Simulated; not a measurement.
Run report: ZrH4S3O, single-point calculation

System: ZrH4S3O, multiplicity 3.
Method: UKS BHLYP/def2-mTZVPP.

Some settings of this run were made unusual or wrong on purpose. The geometry comes from this level: PBE0-D4/def2-TZVP. Figures and captions count atoms from 1; the log counts them from 0 in places.

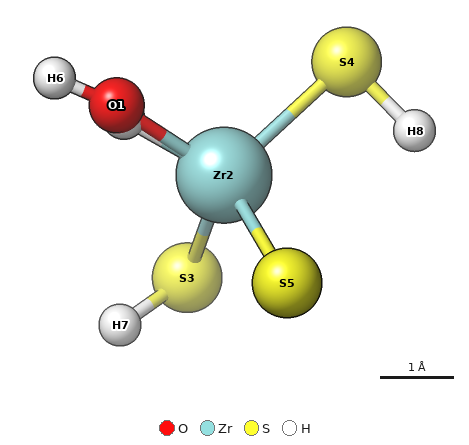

Fig. 1: The input geometry (ball-and-stick view, seen at a tilt; atoms are numbered from 1 in the order of the input). Sticks mark near contacts. Bond lengths as drawn: H–O 0.31 to 0.95 Å, H–S 1.35 Å, H–Zr 1.65 Å, O–Zr 1.89 Å and S–Zr 2.44 to 2.45 Å.

## Input file
```yaml
crystal:
  periodic: [false, false, false]
  atoms:
    - {symbol: O, position_ang: [-1.219188, 0.442500, -1.399631]}
    - {symbol: Zr, position_ang: [-0.167767, -0.074031, 0.088619]}
    - {symbol: S, position_ang: [-0.487495, 1.322689, 2.061210]}
    - {symbol: S, position_ang: [-0.780274, -2.337349, 0.746406]}
    - {symbol: S, position_ang: [2.211863, 0.075636, -0.454256]}
    - {symbol: H, position_ang: [-1.828857, 0.870856, -1.995685]}
    - {symbol: H, position_ang: [-0.124311, 2.417976, 1.362421]}
    - {symbol: H, position_ang: [0.423747, -2.485920, 1.335166]}
    - {symbol: H, position_ang: [-1.169188, 0.492500, -1.099631]}
basis:
  gaussian: {orbitals: def2-mTZVPP, point_charges: [{charge: 2.00, position_ang: [6.664, -0.567, 0.961]}]}
magnetization: {spin_polarized: true, initial_magnetization: 2}
hamiltonian: {xc: {name: BHLYP}}
output: {forces: true}
```

Launched with:
```bash
dft run in.yaml --threads 4 --pin off --events-out ev --progress --plain --max-ram 10444MiB
```

## What the program printed
```
Functional definition: BHLYP
  name "BHLYP"
  cite "Becke, J. Chem. Phys. 98, 1372 (1993) doi:10.1063/1.464304"
  cite "Becke, Phys. Rev. A 38, 3098 (1988) doi:10.1103/PhysRevA.38.3098"
  cite "Lee, Yang & Parr, Phys. Rev. B 37, 785 (1988) doi:10.1103/PhysRevB.37.785"
  parameter a = 0.5
  exchange = (1 - a)*b88_x + a*exact_x
  correlation = lyp_c
1519 factors; integrals over basis functions are off by at most 1.0e-3 eV
mean field evaluation 1: about -35786.5202 eV, gradient 6.7e1 eV
mean field evaluation 2: about -35772.0041 eV, gradient 8.0e1 eV
mean field evaluation 4: about -35800.5520 eV, gradient 1.4e1 eV
mean field evaluation 8: about -35802.1558 eV, gradient 8.7e-1 eV
mean field evaluation 16: about -35802.2014 eV, gradient 5.7e-2 eV
mean field evaluation 32: about -35802.2042 eV, gradient 6.6e-3 eV
mean field evaluation 64: about -35802.2042 eV, gradient 3.8e-7 eV
mean field -35802.20421029 eV, -1315.7067371225 hartree, gradient 3.8e-7 eV, S^2 2.007474; 6 other end points of the search recorded, 0 dependent functions left out
the calculation of the forces begins
reference -35802.20442624 eV, -1315.7067450586 hartree; 37, 35 occupied and 121, 123 virtual orbitals, 1519 factors
Total energy: -35802.20442624 eV, -1315.7067450586 hartree
Atom 0 at    -1.219188     0.442500    -1.399631 Å, force  -123.160483  -124.321088  -740.358755 eV/Å
Atom 1 at    -0.167767    -0.074031     0.088619 Å, force     4.247035    -3.129648     6.444609 eV/Å
Atom 2 at    -0.487495     1.322689     2.061210 Å, force     0.098317     0.412534     0.339246 eV/Å
Atom 3 at    -0.780274    -2.337349     0.746406 Å, force     0.119823    -0.201926     0.166300 eV/Å
Atom 4 at     2.211863     0.075636    -0.454256 Å, force     1.757884     0.080284    -0.182693 eV/Å
Atom 5 at    -1.828857     0.870856    -1.995685 Å, force     0.564255    -0.216176     1.216059 eV/Å
Atom 6 at    -0.124311     2.417976     1.362421 Å, force    -0.133715    -0.010725     0.114799 eV/Å
Atom 7 at     0.423747    -2.485920     1.335166 Å, force    -0.196389    -0.192296    -0.104087 eV/Å
Atom 8 at    -1.169188     0.492500    -1.099631 Å, force   117.195194   127.522531   732.488023 eV/Å
Dipole moment:    -1.681736     0.680554    -1.100311 e Å
```

## Outcome

| quantity | value |
| --- | --- |
| outcome | converged |
| total energy | −35802.2044 eV |
| ⟨S²⟩ | 2.007 |
| SCF solution under orbital rotations | stable |
| largest force (length of the vector) | 760.760 eV/Å |
| dipole moment | 10.19 D |
| hardware | 4 threads of Arm Neoverse V2, 23 GiB of memory available, shared host |
| wall time | 24 s (CPU time 93 s) |
| peak memory | 0.73 GiB |

## What went wrong

A setting was made wrong on purpose: two atoms are placed far too close. The program still converged; that alone doesn't make its numbers results for the intended system.
